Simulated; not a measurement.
## Wannier-function calculation of Ag3Sb

- system: Ag3Sb (Pmm2, 4 atoms in the cell)
- method: DFT, PBE, plane waves, PAW, no spin polarisation

The structure derives from an entry of the Crystallography Open Database. The geometry comes from this level: r2SCAN. It belongs to a series of runs on one base structure; here: loose tolerance.

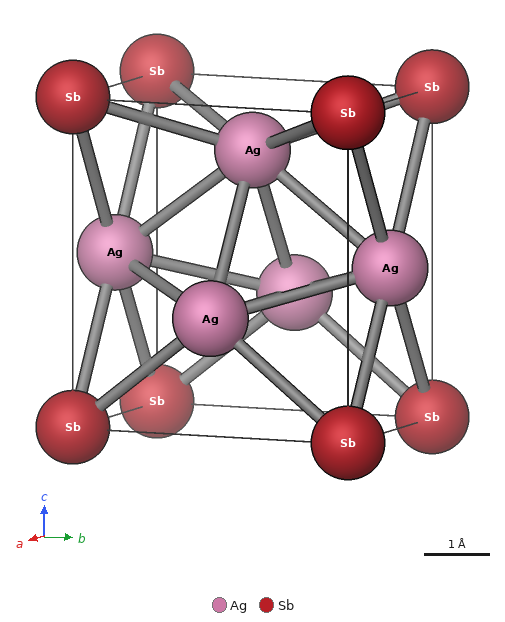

Figure 1. The input geometry (ball-and-stick view of the cell of the calculation, seen slightly off an axis). An atom can appear more than once, as a periodic image.

### Input file
```yaml
crystal:
  lattice:
    - [3.3014045989, 0.0, 0.0]
    - [0.0, 4.6438001845, 0.0]
    - [0.0, 0.0, 5.1653164603]
  atoms:
    - { symbol: Ag, position: [0.5, 0.0, 0.493704499] }
    - { symbol: Ag, position: [0.0, 0.5, 0.3559936304] }
    - { symbol: Ag, position: [0.5, 0.5, 0.8269585481] }
    - { symbol: Sb, position: [0.0, 0.0, 0.0033433225] }
kpoints:
  mp_grid: { grid: [6, 4, 4] }
  band_path:
    path:
      - [[0.0, 0.0, 0.0], [0.5, -1.031458974041e-33, 5.664286394188e-18], [0.5, 0.5, 5.664286394188e-18], [-8.446458481279e-50, 0.5, -7.451878206737e-34], [0.0, 0.0, 0.0], [-1.394864454324e-34, -2.570724850616e-50, 0.5], [0.5, -1.031458974041e-33, 0.5], [0.5, 0.5, 0.5], [-1.394864454324e-34, 0.5, 0.5], [-1.394864454324e-34, -2.570724850616e-50, 0.5]]
      - [[0.5, -1.031458974041e-33, 5.664286394188e-18], [0.5, -1.031458974041e-33, 0.5]]
      - [[-8.446458481279e-50, 0.5, -7.451878206737e-34], [-1.394864454324e-34, 0.5, 0.5]]
      - [[0.5, 0.5, 5.664286394188e-18], [0.5, 0.5, 0.5]]
    npoints: 10
hamiltonian:
  xc: pbe
scf:
  occupations: { method: fermi_dirac, width: 0.02 }
  n_extra_bands: 6
output:
  forces: false
  stress: false
  eigenvalues: true
  wannier:
    kmesh: [6, 4, 4]
    projections: [{ species: Sb, l: s, shell: 5 }, { species: Sb, l: p, shell: 5 }]
    minimise: true
    write_hr: true
    conv_tol: 0.001
    max_iter: 1000
  write_density: true
  write_potential: true
  elf: true
  volumetric_format: npy
```

### File wannier.win
```
! dft wannier90 interface
! projections by site (counted from 0) and shell: 3 5S, 3 5P
! states of the run's bands (counted from 1): 18-18, combinations of 19-39
! their least projectability: 0.5313
num_bands = 4
num_wann  = 4
num_iter  = 2000
conv_tol = 1e-3
conv_window = 5
guiding_centres = true
write_hr = true

begin unit_cell_cart
Ang
             3.3014045989                      0.0                      0.0
                      0.0             4.6438001845                      0.0
                      0.0                      0.0             5.1653164603
end unit_cell_cart

begin atoms_frac
Ag                       0.5                      0.0              0.493704499
Ag                       0.0                      0.5             0.3559936304
Ag                       0.5                      0.5             0.8269585481
Sb                       0.0                      0.0             0.0033433225
end atoms_frac

mp_grid = 6 4 4
```

Run on 4 threads of Arm Neoverse V1, 24 GiB of memory available, shared host.

Command:
```bash
dft run input.yaml --threads 4 --pin off --max-ram 3686MiB --backend cpu --events-out ev --progress --plain --runs-dir out
```

### Log
```
scf.n_extra_bands = 6 over 36 filled bands (N_el = 72.0): the run solves 42 bands
Engine: dft, aarch64-unknown-linux-gnu
Pseudopotentials: kind: paw
Pseudopotential: Ag, paw, valence charge 19, recommended cutoff 420 eV (normal), Ag.paw
Pseudopotential: Sb, paw, valence charge 15, recommended cutoff 420 eV (normal), Sb.paw
Functional definition: PBE
  parameter kappa = 0.804
  parameter beta = 0.06672455060314922
  exchange = pbe_x(kappa = kappa, mu = beta*pi^2/3)
  correlation = pbe_c(beta = beta)
Crystal: 4 atoms, lattice volume = 79.190 Å³
Basis set: ecut = 420 eV, 1549 PW (Γ)
Bands: 42, of which v1, the nominal top of the filled ones, is band 36 counted from 1 (35 counted from 0)
Symmetry: 4 space group operations
Space group: Pmm2 (ITA 25), of the structure as read, at distance tolerance 4.3e-5 Å
k-points: 36 of 96 (time reversal used)
Non-local potential: Ag, projectors of the file, l = 0: 3, l = 1: 2, l = 2: 2, l = 3: 1
Non-local potential: Sb, projectors of the file, l = 0: 2, l = 1: 2, l = 2: 2, l = 3: 2
PAW form: soft (Blöchl's): semilocal exchange-correlation on the pseudo side does not see the compensation charge
PAW one-centre angular grid: Ag, 590 points (default); XC on 64 Gauss nodes
PAW one-centre angular grid: Sb, 590 points (default); XC on 64 Gauss nodes
Initial density: superposition of atomic densities (neutral atoms: chi_scale 0, normalization atom), corrected by the library's trained network
Initial wavefunctions: pseudopotential atomic-orbital guess
Functional: x = pbe(κ = 0.804, μ = 0.2195149727645171), c = pbe(β = 0.06672455060314922)
SCF iter   1: F=—  HF=-29255.799770 eV  |F-HF|=—  |Δ(HF+E_count)|=         —  Δρ=3.29e-3  dr2=2.56e-2  ethr=1.77e-3  ⟨swp⟩=6.8  Hψ=5689  notcnv=0
preconditioner: auto → Kerker (q_TF=auto, 2.685 Å⁻¹)  [metal: Δε(μ)=0.036 eV  Ē_g=8.781 eV  σ=0.020 eV  W_gap=0.41  n_scr=28 (ndim 8)  ℏωp=25.7 eV  f_vac=0.000  D(μ)=2.97/eV (n_scr^D=20)]
SCF iter   2: F=—  HF=-29255.796573 eV  |F-HF|=—  |Δ(HF+E_count)|=   3.20e-3  Δρ=2.20e-3  dr2=1.29e-2  ethr=3.56e-5  ⟨swp⟩=2.1  Hψ=2533  notcnv=0  defer=49
SCF iter   3: F=—  HF=-29255.793031 eV  |F-HF|=—  |Δ(HF+E_count)|=   3.54e-3  Δρ=6.86e-4  dr2=8.44e-4  ethr=1.79e-5  ⟨swp⟩=2.1  Hψ=2263  notcnv=0  defer=49
SCF iter   4: F=—  HF=-29255.792821 eV  |F-HF|=—  |Δ(HF+E_count)|=   2.09e-4  Δρ=3.04e-4  dr2=6.55e-5  ethr=1.17e-6  ⟨swp⟩=2.1  Hψ=2068  notcnv=0  defer=49
SCF iter   5: F=—  HF=-29255.792826 eV  |F-HF|=—  |Δ(HF+E_count)|=   4.96e-6  Δρ=8.17e-5  dr2=9.36e-6  ethr=9.10e-8  ⟨swp⟩=2.1  Hψ=2149  notcnv=0  defer=49
SCF iter   6: F=—  HF=-29255.792825 eV  |F-HF|=—  |Δ(HF+E_count)|=   1.25e-6  Δρ=2.54e-5  dr2=6.01e-7  ethr=1.30e-8  ⟨swp⟩=2.0  Hψ=2094  notcnv=0  defer=49
SCF iter   7: F=—  HF=-29255.792825 eV  |F-HF|=—  |Δ(HF+E_count)|=   9.79e-8  Δρ=1.35e-5  dr2=1.46e-7  ethr=1.39e-10  ⟨swp⟩=7.7  Hψ=4945  notcnv=0
SCF iter   8: F=-29255.792825 eV  HF=-29255.792825 eV  |F-HF|=4.31e-9  |Δ(HF+E_count)|=   3.40e-8  Δρ=3.27e-6  dr2=1.15e-8  ethr=1.39e-10  ⟨swp⟩=2.2  Hψ=2964  notcnv=0
SCF 1 converged in 8 iterations: F = -29255.792825 eV  dr2 = 1.15e-8
  greatest PAW one-centre occupation: 1.000 electrons in one spin orbital (limit 2), on the Ag atom at site 1 (counted from 0), in its partial waves of l = 0
NSCF: frozen V_eff on 124 k-points
NSCF: frozen V_eff on 39 k-points
WARN: eigensolver did not converge (k=3): 1 band(s) unlocked after 20 sweeps at ethr=1.69e-12 eV (storage-precision floor; scheduled 1.00e-12 eV) (lowest unlocked band 41, counted from 0; max residual 1.04e-5 eV among the unlocked bands, 1.04e-5 eV over every band; other slots of this pass that fall short are told together in one closing line; warning suppressed until the next SCF loop or pass starts)
WARN: eigensolver did not converge in 2 slots of this pass, the one above among them; of largest residual over every band (k=11): 1 band(s) unlocked (lowest unlocked band 41, counted from 0; max residual 2.52e-5 eV among the unlocked bands, 2.52e-5 eV over every band); of lowest unlocked band (k=3): band 41
the Wannier pass solved 39 of the 96 points of its mesh, and has the states at the others by symmetry: states obtained by the crystal's operations at points that were solved too leave a residual of 5.06e-13 eV (read by the count's bands and the next), within 1.11e-5 eV
NSCF: frozen V_eff on 39 k-points
the Wannier pass solved 39 of the 96 points of its mesh, and has the states at the others by symmetry: states obtained by the crystal's operations at points that were solved too leave a residual of 6.15e-13 eV (read by the count's bands and the next), within 1.11e-5 eV
SCF converged after 8 iterations
Free energy (F): -29255.792825 eV
Harris-Foulkes:  -29255.792825 eV  (|F-HF|=4.31e-9)
Internal energy: -29255.789258 eV  (E = F + TS)
E sigma→0 (E₀):  -29255.791042 eV
Entropy (-TS):   -0.003567 eV (-0.892 meV/atom)
Fermi energy:    15.321352 eV
--- Per-component energies (eV) ---
  E_band       = -921.896442
  E_kinetic    = 1788.751694
  E_local      = -8632.485063  (includes V_loc(G=0)·N_el)
  E_nonlocal   = 602.873514
  E_hartree    = 3924.653806
  E_xc         = -692.965107
  E_vxc        = -800.826754  (∫ρ·V_xc dr)
  E_paw        = -16281.824468  (= ΣΔE_a)
  E_vpaw       = -1729.515292  (= ΣTr[D̂ρ^β])
  E_aug_tail   = 0.000958  (compensation charges beyond the density's cutoff)
  E_ewald      = -9964.794593
  E_smearing   = -0.003567  (= −TS)
  E_closure    = 0.000000  (closes the sum)
  Σ components = -29255.792825   (vs F -29255.792825, Δ=0.00e0)
--- Band table (eV; the first three rows and the last of 36) ---
  k-point 0: bands = ["-76.9140", "-76.8467", "-76.7303", "-40.4527", "-40.3803", "-40.3768", "-40.3544", "-40.3199", "-40.3082", "-40.2224", "-40.2085", "-40.1616", "-14.1691", "-14.0923", "-14.0845", "-14.0407", "-14.0395", "3.8404", "9.1357", "9.4844", "9.5431", "9.6555", "10.1375", "10.2845", "10.5046", "10.8707", "10.9618", "10.9618", "10.9668", "11.1470", "11.3403", "11.9052", "12.0597", "12.6023", "12.7679", "13.4246", "16.2526", "17.6619", "19.9103", "20.1740", "22.0254", "22.6218"]
  k-point 1: bands = ["-76.9140", "-76.8467", "-76.7304", "-40.4526", "-40.3789", "-40.3766", "-40.3532", "-40.3201", "-40.3083", "-40.2223", "-40.2111", "-40.1618", "-14.1690", "-14.0920", "-14.0845", "-14.0403", "-14.0394", "4.0149", "8.8903", "9.3953", "9.5823", "9.7865", "10.1592", "10.2321", "10.4492", "10.5478", "10.8588", "10.9249", "10.9295", "11.1363", "11.1637", "11.6521", "11.6915", "12.0676", "13.6121", "15.1018", "16.6387", "18.0592", "18.3492", "19.3054", "22.8437", "24.2303"]
  k-point 2: bands = ["-76.9140", "-76.8467", "-76.7304", "-40.4524", "-40.3777", "-40.3763", "-40.3518", "-40.3203", "-40.3083", "-40.2222", "-40.2138", "-40.1620", "-14.1689", "-14.0918", "-14.0845", "-14.0399", "-14.0394", "4.2216", "8.2983", "9.5400", "9.7820", "9.8720", "10.1323", "10.1826", "10.2135", "10.7011", "10.8587", "10.8957", "10.9198", "11.1211", "11.1258", "11.2163", "11.2815", "12.0752", "14.6009", "15.3324", "16.9835", "17.7443", "18.5290", "20.4923", "21.2280", "22.8143"]
  k-point 35: bands = ["-76.9131", "-76.8459", "-76.7299", "-40.4521", "-40.3950", "-40.3724", "-40.3608", "-40.3349", "-40.2990", "-40.2305", "-40.2109", "-40.1699", "-14.1198", "-14.1120", "-14.0798", "-14.0374", "-14.0362", "6.0446", "9.1898", "9.3257", "9.6704", "9.9151", "10.1651", "10.4423", "10.5586", "10.8394", "10.9710", "11.1623", "11.4684", "11.4700", "11.4844", "11.6931", "11.8149", "11.9355", "13.0697", "13.3905", "15.1583", "16.5265", "16.6120", "17.3644", "22.1142", "23.8802"]
Wannier search: line search 1 of at most 1000: gauge-dependent spread (as the search counts it) 2.3460454 Å², largest recent change 6.0e-1 Å² and fall left 9.0e-3 Å² against conv_tol 1.0e-3 Å², 0 stops escaped
WARN: [file] 96 periodic images of 96 elements of H(R) lie 4.88e-4 to 1.95e-3 Å beyond their element's nearest image, near the 9.77e-4 Å window within which an element is shared among its images; whether they share it moves the interpolated H(k) by 1.0e-1 eV (Frobenius norm, root mean square over the Brillouin zone); at the model's own mesh points H(k) does not change
```

### File rho_z.tsv
```
# z_ang	rho[e/angstrom^3]
# format = dft-planar-average/11
# lattice	3.301404599	0.000000000	0.000000000
# lattice	0.000000000	4.643800184	0.000000000
# lattice	0.000000000	0.000000000	5.165316460
# sites	4
# site	47	1.650702299	0.000000000	2.550139975
# site	47	0.000000000	2.321900092	1.838819759
# site	47	1.650702299	2.321900092	4.271502600
# site	51	0.000000000	0.000000000	0.017269319
0.000000	1.087869e0
0.143481	9.788110e-1
0.286962	7.537826e-1
0.430443	5.192141e-1
0.573924	3.533902e-1
0.717405	2.671924e-1
0.860886	2.394968e-1
1.004367	2.616506e-1
1.147848	3.534362e-1
1.291329	5.356238e-1
1.434810	7.981226e-1
1.578291	1.090393e0
1.721772	1.341686e0
1.865253	1.504972e0
2.008734	1.580035e0
2.152215	1.601121e0
2.295696	1.596451e0
2.439177	1.557093e0
2.582658	1.447176e0
2.726139	1.243681e0
2.869620	9.665964e-1
3.013101	6.776704e-1
3.156582	4.468491e-1
3.300063	3.131289e-1
3.443544	2.842385e-1
3.587025	3.596013e-1
3.730506	5.377787e-1
3.873987	7.970346e-1
4.017468	1.077122e0
4.160949	1.292332e0
4.304430	1.369522e0
4.447911	1.295738e0
4.591392	1.138670e0
4.734873	1.011322e0
4.878354	9.935228e-1
5.021835	1.059167e0
```

### File v_z.tsv
```
# z_ang	v_es[eV]	v_tot[eV]
# format = dft-planar-average/11
# xc	pbe
# density_cutoff_ev	1680
# datasets	Ag=:simpson_from_first_knot:soft	Sb=:simpson_from_first_knot:soft
# lattice	3.301404599	0.000000000	0.000000000
# lattice	0.000000000	4.643800184	0.000000000
# lattice	0.000000000	0.000000000	5.165316460
# sites	4
# site	47	1.650702299	0.000000000	2.550139975
# site	47	0.000000000	2.321900092	1.838819759
# site	47	1.650702299	2.321900092	4.271502600
# site	51	0.000000000	0.000000000	0.017269319
0.000000	8.059729e0	-3.765460e0
0.143481	8.955835e0	-2.413251e0
0.286962	9.716686e0	-1.183978e0
0.430443	1.050417e1	7.980100e-2
0.573924	1.137773e1	1.406865e0
0.717405	1.230684e1	2.673175e0
0.860886	1.306901e1	3.550581e0
1.004367	1.332808e1	3.676866e0
1.147848	1.298387e1	2.992917e0
1.291329	1.215864e1	1.707612e0
1.434810	1.108936e1	9.816389e-2
1.578291	9.859198e0	-1.737593e0
1.721772	8.501272e0	-3.717190e0
1.865253	7.244621e0	-5.525796e0
2.008734	6.321107e0	-6.838042e0
2.152215	5.889270e0	-7.445937e0
2.295696	6.031434e0	-7.251675e0
2.439177	6.725539e0	-6.279282e0
2.582658	7.858069e0	-4.665771e0
2.726139	9.246791e0	-2.661018e0
2.869620	1.064296e1	-6.074658e-1
3.013101	1.189193e1	1.270193e0
3.156582	1.299690e1	2.894688e0
3.300063	1.374860e1	3.978524e0
3.443544	1.389173e1	4.205208e0
3.587025	1.337877e1	3.493277e0
3.730506	1.235740e1	2.042318e0
3.873987	1.112796e1	2.489982e-1
4.017468	9.850364e0	-1.593584e0
4.160949	8.539347e0	-3.396927e0
4.304430	7.257754e0	-5.061885e0
4.447911	6.234228e0	-6.336219e0
4.591392	5.695891e0	-7.005412e0
4.734873	5.720479e0	-6.981367e0
4.878354	6.233302e0	-6.315137e0
5.021835	7.078179e0	-5.162024e0
```

### File wannier.spreads.toml
```
omega_i_ang2 = 24.926936094381006
omega_d_ang2 = 0.08664666528082766
omega_od_ang2 = 1.737502263739482
omega_total_ang2 = 26.751085023401316
least_projectability = 0.5313067814011757
b_vectors_match_mmn = true
n_iter = 19
converged = true
rejected_fitted_steps = 0

[[wannier]]
r = [0.5617212793432008, -0.0008848967954477512, -0.16372570561899152]
spread = 4.475066297120674

[[wannier]]
r = [-0.561730878181615, -0.0009337839986409449, -0.16368236495441382]
spread = 4.475199764178337

[[wannier]]
r = [0.0000025345867276718556, -0.000031371628914016604, 0.6994526052416876]
spread = 8.892202575764253

[[wannier]]
r = [-0.0000006237093565177907, 0.0023696428830257453, -0.01894387963149805]
spread = 8.908616386338094

[[curvature_check]]
after_line_search = 9
omega_tilde_before_ang2 = 2.179260896335721
krylov_steps = 30
lowest_ritz_value_ang2 = -1.3492823443323323
residual_ang2 = 7.899482331790099e-18
settled = true
first_negative_step = 3
curvature_along_ang2 = -1.281601287532814
angle_rad = 0.8057318721875115
omega_tilde_after_ang2 = 1.8858648099740822
outcome = "escaped"

[[curvature_check]]
after_line_search = 19
omega_tilde_before_ang2 = 1.8241489290203097
krylov_steps = 23
lowest_ritz_value_ang2 = 0.1827938336294911
residual_ang2 = 1.5971377488580038e-9
settled = true
outcome = "no-negative-curvature"
```

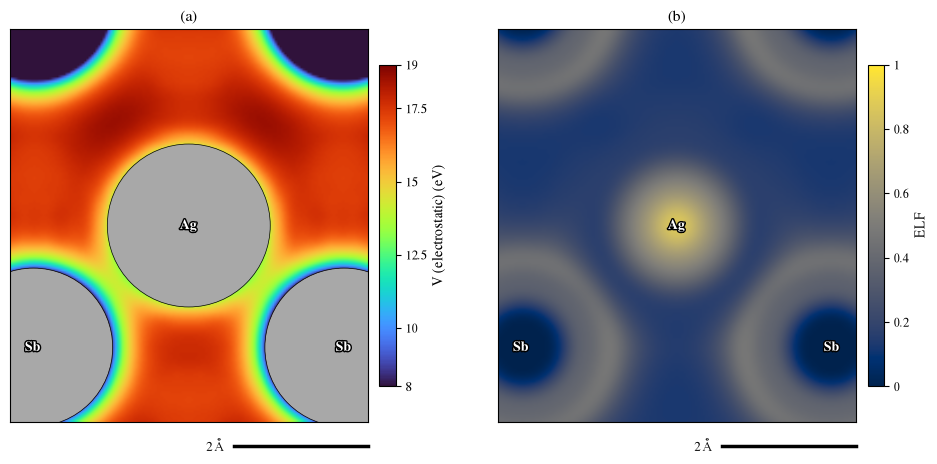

Figure 2. (a) electrostatic potential energy of an electron; (b) ELF on the (100) plane of the conventional cell. Grey discs, where drawn, cover atomic cores. Ag–Sb (2.95 Å): the ELF is about 0.30 at the midpoint. The strong features right at Ag lie inside the PAW spheres (semicore, d or f shells) and say nothing about bonding. Outside the cores the potential energy rises away from the atoms and is highest about 1.9 Å from the nearest atoms; outside the discs it spans about 10 eV, and its zero is arbitrary. Core electrons are frozen (PAW), so the fields are smoothed inside the atomic spheres.

### Results in brief

| quantity | value |
| --- | --- |
| outcome | converged |
| space group (tolerance 0.01 Å) | Pmm2 (25) |
| electrons treated | 72 |
| free energy | −29255.7928 eV |
| total spread of the Wannier functions | 26.751 Å² |
| Fermi energy | 15.321 eV |
| band gap | none (metallic) |
| wall time | 13 s (CPU time 52 s) |
| peak memory | 0.53 GiB |

### Remarks

Settings chosen away from the usual ones: loose tolerance. The program warns: the eigensolver left some states unconverged.
